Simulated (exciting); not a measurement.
# The F K edge of MgF₂ from the Bethe–Salpeter equation

Sellaite (MgF₂) (space group P4₂/mnm, No. 136); a = 4.625 Å and c = 3.052 Å. The absorbing F atom has three Mg at 1.98 to 2.00 Å as nearest neighbours. The all-electron program exciting solved the Bethe–Salpeter equation for the F K edge on PBEsol bands, with 24 empty bands on 3 × 3 × 5 k-points and a Lorentzian half width of 0.45 eV. The legend names which part of the interaction between the excited electron and the core hole is kept.

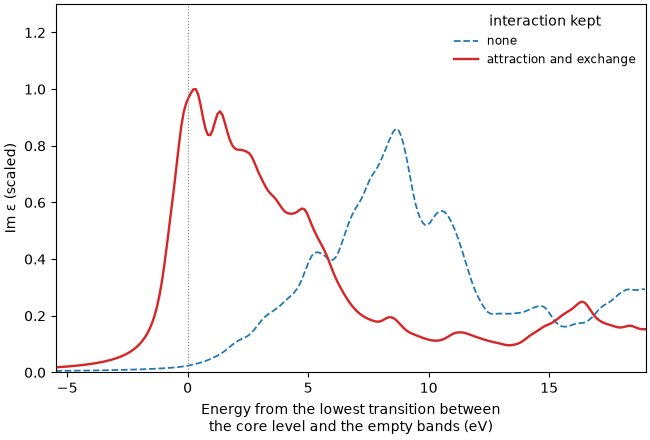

In the range drawn the curve without any interaction is highest at 8.7 eV, the one with the full interaction at 0.3 eV. Of the absorption drawn, the part below 3 eV rises from 5 to 48 %: the attraction between the electron and the hole moves weight down. The first bright line lies 0.8 eV below the plot's zero: there the electron is bound to the core hole, though the broadening merges the line with its neighbours. On 45 k-points such energies aren't converged. Leaving out the exchange part of the interaction changes the curve by at most 5 % of its height. With 45 k-points the small features at higher energy aren't all real.

Values given without a source come from calculations.

Measured cost of this study's runs, whether or not they are used above (exciting, PBEsol, LAPW, MgF2, 6 atoms, k-mesh 3×3×5), on shared hosts:

| run | empty bands | hardware | runs | wall time |
| --- | --- | --- | --- | --- |
| SCF | – | 4 MPI ranks of Arm Neoverse V2 | 2 | 50 to 56 s each |
| core-level BSE | 24 | 4 MPI ranks of Arm Neoverse V2 | 1 | 8.7 min |
| independent-particle core spectrum, from stored matrix elements | 24 | 4 threads of Arm Neoverse V2 | 1 | 1.5 s |
| core-level BSE without exchange, from stored matrix elements | 24 | 4 threads of Arm Neoverse V2 | 1 | 6 s |

Each time is that of one step. Some steps read the files of earlier runs, which need not all be listed here.
